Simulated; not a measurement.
# Al2O3 (R-3c):Se_O, thermodynamic levels from a 80-atom cell

Charge states of Se_O in Al2O3 (R-3c), set against the band edges. Model: a cell of 80 host atoms with 1 O taken out and 1 Se put in.

Method: place-levels on PBEsol runs: charge-transition levels and formation energies with image-charge correction and potential alignment at the atomic sites; PAW set soft_1.

**Measured values to reproduce.**

“Multi-petahertz electron interference in Cr:Al2O3 solid-state material” (2018, pmc:5906618) quotes from earlier work for Al2O3, alpha (corundum) (high-purity reference sample): band gap (optical band gap of host from absorption) 8.7 eV [literature value quoted for a high-purity sample; optical absorption edge, temperature …].

## 1. Starting point

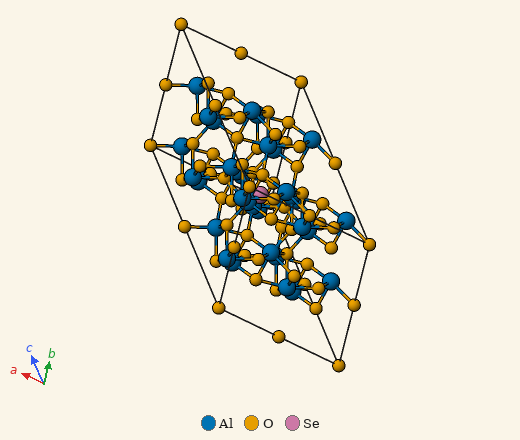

Start, viewed from a free direction; aluminium blue, oxygen orange, selenium pink. Bonds to atoms that aren't drawn are left out. Some periodic images of atoms are drawn too.

The cell holds 80 atoms: 32 Al, 47 O and 1 Se. Its edges and angles: a = 10.278 Å, b = 10.278 Å, c = 10.278 Å, α = 55.3°, β = 55.3°, γ = 55.3°. It derives from Al2O3 (space group R-3c). Nearest the centre at fractional (0.625, 0.278, 0.472): Se49 at 0.00 Å, Al2 at 1.86 Å, Al41 at 1.86 Å, Al53 at 1.97 Å, Al54 at 1.97 Å, O16 at 2.53 Å, O80 at 2.53 Å, O58 at 2.62 Å.

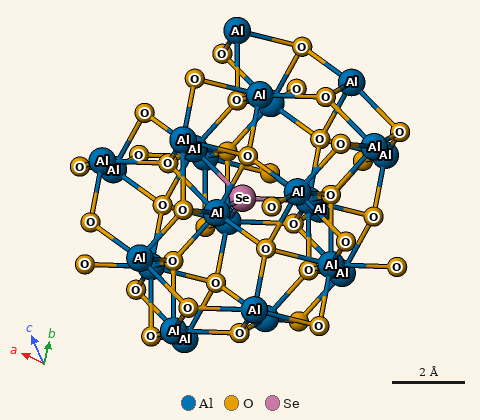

The atoms within 5 Å of the centre.

The host's dielectric constants go in as inputs: (3.29, 3.29, 3.26) for the electrons alone, (9.66, 9.66, 11.75) with the ions, from a response run on this crystal (DFPT, PBEsol) at that run's own cell.

The cell's shortest repeat is 9.5 Å.

## 2. What was run first

A transition level is the Fermi level at which two charge states cost the same, so each charge needs its own total energy, at its own relaxed structure.

Random displacements of about 0.05 Å break the site symmetry at the start, so that the relaxation can reach a distorted minimum if there is one. Forces are taken at one point at (¼, ¼, ¼). The cell holds 1 electron more than the neutral one, with a uniform background that keeps it neutral on the whole. The electron count is odd, so at least one spin is unpaired; this run locks the moment at 1 μB.

The sampling was tested on the host first: at the k-points planned (1x1x1 shifted 0.25 0.25 0.25) its energy lies 0.004 eV an atom from the dense-mesh value, under the bound of 0.02 eV set for this test; that bounds the host's error, not the defect's.

One of the inputs; charge, spin and start change from state to state.

qm1_M1.relax/input.yaml reads:

```yaml
crystal:
  lattice:
    - [4.77330533, 2.75586912, 8.67524507]
    - [-4.77330533, 2.75586912, 8.67524507]
    - [0.0, -5.51173823, 8.67524507]
  atoms:
    - { symbol: Al, position: [0.3239766, 0.3239766, 0.3239766] }
    - { symbol: Al, position: [0.4260234, 0.4260234, 0.4260234] }
[... 8 atom lines left out ...]
    - { symbol: Al, position: [0.3239766, 0.3239766, 0.8239766] }
[... 4 atom lines left out ...]
    - { symbol: O, position: [0.47208415, 0.125, 0.77791585] }
[... 1 atom line left out ...]
    - { symbol: O, position: [0.375, 0.22208415, 0.52791585] }
[... 1 atom line left out ...]
    - { symbol: O, position: [0.27791585, 0.47208415, 0.625] }
[... 5 atom lines left out ...]
    - { symbol: O, position: [0.47208415, 0.625, 0.27791585] }
[... 14 atom lines left out ...]
    - { symbol: Al, position: [0.8239766, 0.3239766, 0.3239766] }
[... 3 atom lines left out ...]
    - { symbol: O, position: [0.72208415, 0.02791585, 0.375] }
    - { symbol: O, position: [0.97208415, 0.125, 0.27791585] }
    - { symbol: O, position: [0.52791585, 0.375, 0.22208415] }
[... 1 atom line left out ...]
    - { symbol: Se, position: [0.625, 0.27791585, 0.47208415] }
    - { symbol: O, position: [0.77791585, 0.47208415, 0.125] }
[... 2 atom lines left out ...]
    - { symbol: Al, position: [0.5739766, 0.0739766, 0.5739766] }
    - { symbol: Al, position: [0.6760234, 0.1760234, 0.6760234] }
[... 2 atom lines left out ...]
    - { symbol: O, position: [0.52791585, 0.375, 0.72208415] }
    - { symbol: O, position: [0.875, 0.22208415, 0.52791585] }
[... 3 atom lines left out ...]
    - { symbol: Al, position: [0.9260234, 0.9260234, 0.4260234] }
[... 2 atom lines left out ...]
    - { symbol: O, position: [0.72208415, 0.52791585, 0.375] }
[... 7 atom lines left out ...]
    - { symbol: Al, position: [0.5739766, 0.5739766, 0.5739766] }
[... 6 atom lines left out ...]
    - { symbol: O, position: [0.77791585, 0.97208415, 0.625] }
  host:
    repeats: [2, 2, 2]
    atoms:
      - { symbol: Al, position: [0.6479532, 0.6479532, 0.6479532] }
      - { symbol: Al, position: [0.8520468, 0.8520468, 0.8520468] }
      # ... 8 more atoms of the perfect host
total_charge: -1
basis:
  ecutwfc: 420
  xc_grid: 2
hamiltonian:
  xc: pbesol
  pseudopotentials: { kind: paw, paw: { folder: soft_1 }, xc_functional: pbe }
kpoints:
  mp_grid: { grid: [1, 1, 1], shift: [0.25, 0.25, 0.25] }
magnetization:
  spin_polarized: true
  initial_magnetization: 1
  spin_locking: { lock_magnetization: hard }
scf:
  occupations: { method: fixed }
  max_iter: 60
output:
  forces: true
  charged_corrections:
    epsilon: [3.29, 3.29, 3.26]
    static_epsilon: [9.66, 9.66, 11.75]
    defect_position: [0.625, 0.277916, 0.472084]
relax:
  f_tol: 0.02
  max_steps: 80
  random_displacement: { amplitude: 0.05, seed: 6896 }
checkpoint:
  write: "../qm1_M1.relax.run"
  compress: false
  write_wavefunctions: true
  write_every: 100000
```

Launch:

```
> dft run input.yaml --threads 4 --pin off --max-ram 7536MiB --backend cpu --events-out ev --progress --plain --runs-dir out
```

The relaxed structure is kept and the sampling changed to a 2×2×2 shifted mesh.

The run of this state that the levels use, under PBEsol:

qm1_M1.point/input.yaml reads:

```yaml
crystal:
  checkpoint: "../qm1_M1.relax.run"
  host: checkpoint
total_charge: -1
basis:
  ecutwfc: 420
  xc_grid: 2
hamiltonian:
  xc: pbesol
  pseudopotentials: { kind: paw, paw: { folder: soft_1 }, xc_functional: pbe }
kpoints:
  mp_grid: { grid: [2, 2, 2], shift: [0.5, 0.5, 0.5] }
magnetization:
  spin_polarized: true
  initial_magnetization: 1
  spin_locking: { lock_magnetization: hard }
scf:
  occupations: { method: fermi_dirac, width: 0.01 }
  max_iter: 60
output:
  forces: true
  eigenvalues: true
  charged_corrections:
    epsilon: [3.29, 3.29, 3.26]
    static_epsilon: [9.66, 9.66, 11.75]
    defect_position: [0.625, 0.277916, 0.472084]
  eigenstates: { localisation: true }
  populations: true
  efg: {}
  band_densities: [{ bands: [v1, v1] }, { bands: [c1, c1] }]
  write_density: true
  write_potential: true
  volumetric_format: npy
checkpoint:
  read: "../qm1_M1.relax.run"
  write: "../qm1_M1.point.run"
  compress: false
  write_wavefunctions: false
  write_every: 100000
```

Relaxations under PBEsol at one point at (¼, ¼, ¼); times on 4 threads of Arm Neoverse V1, shared host:

```csv
charge,moment (μB),occupations,outcome,steps,largest displacement against the far atoms (Å),time
−1,1,fixed,converged,6,0.37,99 s
0,0,fixed,converged,6,0.37,53 s
+1,1,fixed,converged,8,0.42,2.5 min
```

Single points under PBEsol at a 2×2×2 shifted mesh; times on 4 threads of Arm Neoverse V1, shared host:

```csv
charge,moment (μB),occupations,outcome,time
−1,1,fermi-dirac,converged,2.7 min
0,0,fermi-dirac,converged,71 s
+1,1,fermi-dirac,converged,2.4 min
```

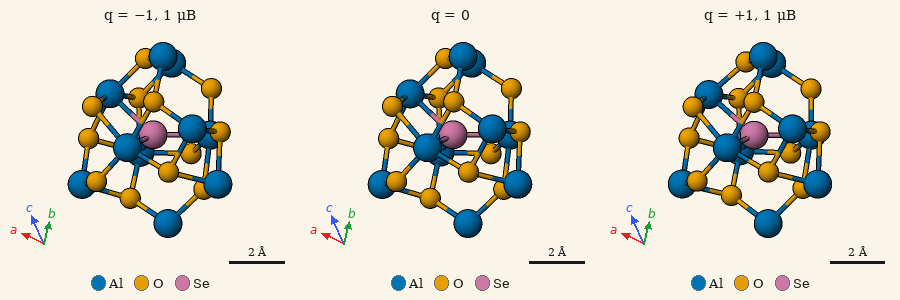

The structures near the centre after relaxation with PBEsol, by charge.

Distances (Å) from Se49 to the nearest atoms after relaxation with PBEsol:

```csv
charge,moment (μB),1.,2.,3.,4.,5.,6.
−1,1,Al 2.15,Al 2.15,Al 2.25,Al 2.25,O 2.73,O 2.73
0,0,Al 2.15,Al 2.15,Al 2.25,Al 2.25,O 2.73,O 2.73
+1,1,Al 2.17,Al 2.17,Al 2.32,Al 2.32,O 2.68,O 2.68
```

## 3. place-levels, PBEsol

A charged cell interacts with its images and the background, and its potential has another zero than the host's. place-levels removes the first by a point-charge model, screened by the static dielectric constant since the ions have relaxed around the charge, and the second by comparing potentials at atoms far from the defect.

The host is a run of the defect-free crystal in the same cutoffs, grids and k-points, so that basis and sampling errors cancel in part in the differences. The host is run in a cell of 10 atoms on a matching mesh. Its band edges are searched through the zone by a band path, so the gap is smaller than, or equal to, that on the mesh. Chemical potentials are energies per atom of O (O2 molecule) and Se (trigonal (grey) selenium), run with the same functional and cutoff.

levels.point.yaml reads:

```yaml
host:
  run: host.point.run
states: [qm1_M1.point.run, q0.point.run, qp1_M1.point.run]
geometry_from:
  qm1_M1.point.run: qm1_M1.relax.run
  q0.point.run: q0.relax.run
  qp1_M1.point.run: qp1_M1.relax.run
  host.point.run: host.relax.run
chemical_potentials:
  O:
    energy: -558.291301
    dataset: <sha256 of the dataset>
  Se:
    energy: -5424.216155
    dataset: "<sha256 of the dataset>"
epsilon: [3.29, 3.29, 3.26]
static_epsilon: [9.66, 9.66, 11.75]
vertical:
  - { from: qm1_M1.point.run, to: qm1_M1.point_neutral.run }
  - { from: qp1_M1.point.run, to: qp1_M1.point_neutral.run }
```

Launch:

```
> dft place-levels levels.point.yaml -- --threads 4 --pin off --max-ram 7536MiB
```

Numbers of over 12 decimals in the logs are rounded to 6 here.

The log of the run:

```text
[... repeated set-up lines and file paths are left out, and long positions are rounded to six places ...]
(+1/0) 1.448 eV above the valence edge, 4.590 eV under the conduction edge
(0/-1) 6.061 eV above the valence edge (+7.209 eV without the band-filling correction), in the conduction band
formation energy of charge +1: +7.582 eV with the Fermi level at the valence edge
formation energy of charge 0: +9.031 eV with the Fermi level at the valence edge
formation energy of charge -1: +15.092 eV with the Fermi level at the valence edge
vertical -1 to 0: no energy, since no alignment is typed
  the change from vertical[0].from (qm1_M1.point.run) to vertical[0].to (qm1_M1.point_neutral.run): by its potential at epsilon [3.29, 3.29, 3.26] it is spread over the cell along a vector, with an rms radius of about 6.3 Å (3.3 3.8 3.8 Å across the planes of [...]
vertical +1 to 0: no energy, since no alignment is typed
  the change from vertical[1].from (qp1_M1.point.run) to vertical[1].to (qp1_M1.point_neutral.run): by its potential at epsilon [3.29, 3.29, 3.26] it stands at 0.624 0.298 0.452, with an rms radius of about 1.6 Å (0.8 0.9 1.0 Å across the planes of the cell's [...]
  edges by pbesol, gap 6.038 eV; the host is sampled to repeats of 19.09 Å
  the defect's cells are sampled to repeats of 19.09 Å, like sampling
  charge +1: -48697.0110 eV with its correction of +0.492 eV, at epsilon [9.66, 9.66, 11.75], aligned at sites: +0.2637 eV, mean over 29 atomic sites at or beyond 4.77 Å from the defect at [0.6250, 0.2779, 0.4721], with +0.000000 for the charge's moments and [...]
  charge 0: +0.000 eV for its dipole among its images, +0.000 omitted
  charge -1: -48673.3436 eV with its correction of -0.147 eV, at epsilon [9.66, 9.66, 11.75], aligned at sites: +0.3761 eV, mean over 29 atomic sites at or beyond 4.77 Å from the defect at [0.6250, 0.2779, 0.4721], with +0.000000 for the charge's moments and [...]
  of states[0] (qm1_M1.point.run): it parts from the run at its places by a charge that spreads by about 3.8 Å along one vector (1.4 Å or more is wide), by its potential at epsilon [3.29, 3.29, 3.26], taken for that of held ions (one typed too small widens [...]
  of vertical[0].from (qm1_M1.point.run): its displacements don't fall off away from the defect: farther atoms stand 0.016 Å off the host's places. [...]
  of vertical[0].to (qm1_M1.point_neutral.run): its displacements don't fall off away from the defect: farther atoms stand 0.016 Å off the host's places. [...]
```

It took 0.43 s on 4 threads of Arm Neoverse V1, shared host.

Levels between the charges placed, in eV above the valence top:

```csv
,gap (eV),(+1/0),(0/−1)
PBEsol,6.04,1.45,6.06
```

Corrections by state:

```csv
charge,moment (μB),image terms and alignment (eV),band filling (eV),ε used,"over the lowest of its charge, as the program ranks them, band filling apart (eV)"
+1,1.0,0.492,-,"principal values (9.66, 9.66, 11.75)",0.000
0,0.0,0.000,-,-,0.000
−1,1.0,-0.147,-1.147,"principal values (9.66, 9.66, 11.75)",0.000
```

The charged structures listed were also run neutral, and place-levels reads from each pair, by the potential or the spins, how wide the charge is by which they differ; that can be the carrier of either run.

```csv
charge,rms radius (Å),spread where it is widest against the cell (Å),wide from (Å),reading
+1,1.6,0.96,1.36,narrow
−1,6.3,3.81,1.36,wide
```

The neutral runs of these pairs need not share the spin of the lowest neutral state, and very wide values only mean spread over the cell.

From the program's caveats on the states, each cut to its opening words:

- charge −1 (1 μB): it parts from the run at its places by a charge that spreads by about 3.8 Å along one vector (1.4 Å or more is wide), by its potential at epsilon [3.29, 3.29, [...]
- charge −1 (1 μB): a band-filling correction moves a carrier to the host's band edge, which changes its energy by -1.147 eV
- charge −1 (1 μB): its displacements don't fall off away from the defect: farther atoms stand 0.016 Å off the host's places
- charge −1 (1 μB): its moments are held at its close (magnetization.spin_locking), by a field of 0.426 eV a Bohr magneton, and its energy and levels are of the state that this [...]

The host's formation energy from the elements is -3.093 eV per atom; it sets how far the chemical potentials can move.

Limit set by the element alone; other compounds of these elements are not counted. Chemical potentials from the elements' reference states: Al 0.00 eV, O -5.15 eV, Se 0.00 eV. Formation energy by charge state (Al-rich; gap 6.04 eV):

```csv
charge,at valence top (eV),at conduction bottom (eV),correction included (eV)
+1,2.43,8.47,0.49
0,3.88,3.88,0.00
−1,9.94,3.90,-1.29
```

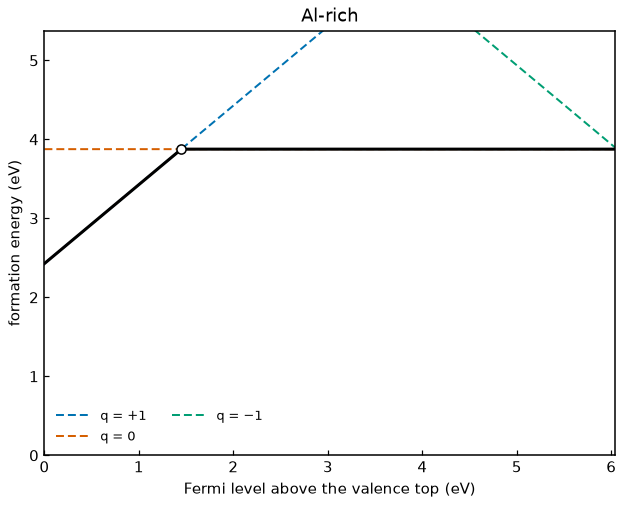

Formation energy against Fermi level; the thick line follows the lowest charge state and circles mark the transition levels.

Limit set by the element alone; other compounds of these elements are not counted. Chemical potentials from the elements' reference states: O 0.00 eV, Al -7.73 eV, Se 0.00 eV. Formation energy by charge state (O-rich; gap 6.04 eV):

```csv
charge,at valence top (eV),at conduction bottom (eV),correction included (eV)
+1,7.58,13.62,0.49
0,9.03,9.03,0.00
−1,15.09,9.05,-1.29
```

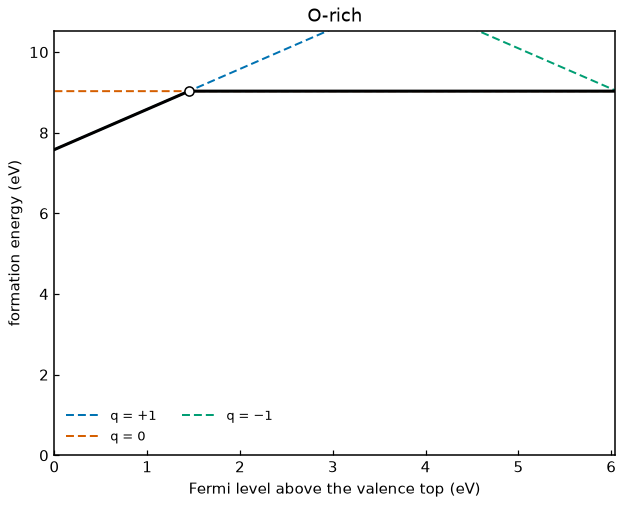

Formation energy against Fermi level; the thick line follows the lowest charge state and circles mark the transition levels.

Charge transition levels, in eV, zero at the valence-band top of the host:

```csv
,conduction bottom,valence top
Se_O,6.04,0.00
```

```csv
,level,energy (eV)
Se_O,(+1/0),1.45
Se_O,(0/−1),6.06
```

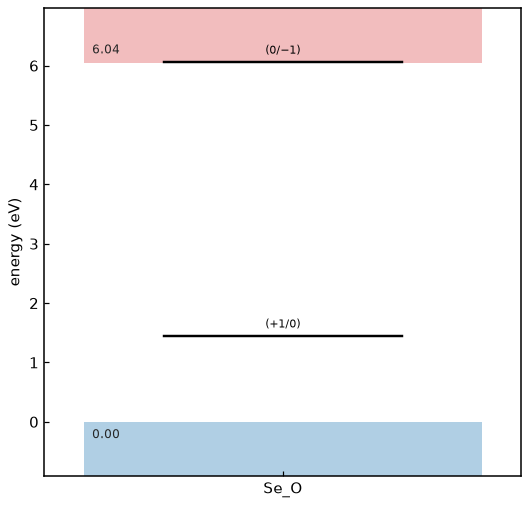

Charge transition levels. Shaded: valence and conduction bands.

## 4. The same at the relaxations' own k-points

The relaxations' own energies give the levels at their sampling, for comparison.

levels.relax_mesh.yaml reads:

```yaml
host:
  run: host.relax.run
states: [qm1_M1.relax.run, q0.relax.run, qp1_M1.relax.run]
chemical_potentials:
  O:
    energy: -558.291301
    dataset: <sha256 of the dataset>
  Se:
    energy: -5424.216155
    dataset: "<sha256 of the dataset>"
```

Launch:

```
> dft place-levels levels.relax_mesh.yaml -- --threads 4 --pin off --max-ram 7536MiB
```

The log of the run:

```text
(+1/0) 1.453 eV above the valence edge, 4.583 eV under the conduction edge
[...]
formation energy of charge +1: +7.595 eV with the Fermi level at the valence edge
formation energy of charge 0: +9.048 eV with the Fermi level at the valence edge
formation energy of charge -1: +15.111 eV with the Fermi level at the valence edge
  edges by pbesol, gap 6.036 eV; the host is sampled to repeats of 9.55 Å
[... the lines on each state left out ...]
```

Wall time 0.14 s (4 threads).

Levels between neighbouring charges, in eV above the valence top:

```csv
,gap (eV),(+1/0),(0/−1)
"one point at (¼, ¼, ¼)",6.04,1.45,6.06
a 2×2×2 shifted mesh,6.04,1.45,6.06
```

Going from one point at (¼, ¼, ¼) to a 2×2×2 shifted mesh moves the levels that carry no band-filling term by up to 0.01 eV and formation energies against the elements by up to 0.02 eV; band-filling terms, which differ between samplings, are in these energies.

## 5. What came out

| Quantity | Value |
| --- | --- |
| gap of the host | 6.04 eV (PBEsol) |
| level (plus 1/0) | 1.45 eV above the valence top |
| level (0/minus 1) | 6.06 eV above the valence top, past the conduction bottom (7.21 eV above the valence top without the band-filling term) |
| lowest of the charges placed, just above the valence top (0.02 eV) | +1 |
| lowest of the charges placed, just below the conduction bottom (0.02 eV) | 0 |
| lowest formation energy at mid-gap of the charges run, Al-rich | 3.88 eV |
| lowest formation energy at mid-gap of the charges run, O-rich | 9.03 eV |

**Reading.** Of the charges placed (−1, 0 and +1), the lowest changes at 1.45 eV (+1/0) above the valence top, in a gap of 6.04 eV. Charges above +1 were not placed, so these runs say nothing of levels that involve them. States placed: +1 at 1 μB; 0 at 0 μB; −1 at 1 μB. Other spin states or structures, where not listed, weren't placed. The program finds carriers beyond a band edge of the host and adds a band-filling term at charge −1 (-1.15 eV); steps to such a charge show no bound level, and a defect level inside a band would be read the same way. Se is taken at its element; compounds, which aren't counted here, bound the chemical potentials and would shift these formation energies. Going from one point at (¼, ¼, ¼) to a 2×2×2 shifted mesh moves the levels that carry no band-filling term by up to 0.01 eV and formation energies against the elements by up to 0.02 eV; band-filling terms, which differ between samplings, are in these energies. What this leaves open: PBEsol makes the gap too small and tends to spread out bound carriers; where a gas molecule sets a chemical potential or the host's formation energy, its binding is uncorrected.

Calculation against experiment:

| quantity | measured | PBEsol |
| --- | --- | --- |
| band gap (least gap of the host; the measured gap is an optical one, which needn't be the least gap) (eV) | 8.7 | 6.04 (-2.66 eV) |

Measured values from pmc:5906618 (2018).

**Verdict.** The band gap is off by -2.66 eV: a clear miss. Local and semilocal functionals usually give gaps below the measured ones. An optical gap can lie under the band gap by the exciton's binding. Zero-point and thermal motion shift the measured gap.

[Logs are printed without paths, hosts, clocks, repeated set-up lines and the standing remarks that a program may print on its own settings, such as how far it seeks lower states.]

[Hosts, paths, dates, database ids (printed as entryN), source tags and the programs' standing remarks are cut or masked in the printed files.]

[Where a table of states has a column of steps, it counts the stored structures, which are thinned; the runs took as many ionic steps or more.]

[A defect's name tells the site on which it was built; relaxed atoms can leave that site.]

[For some hosts the program warned that the k-mesh of the response run may be too coarse for force constants and the static dielectric constant; such warnings are not shown here.]
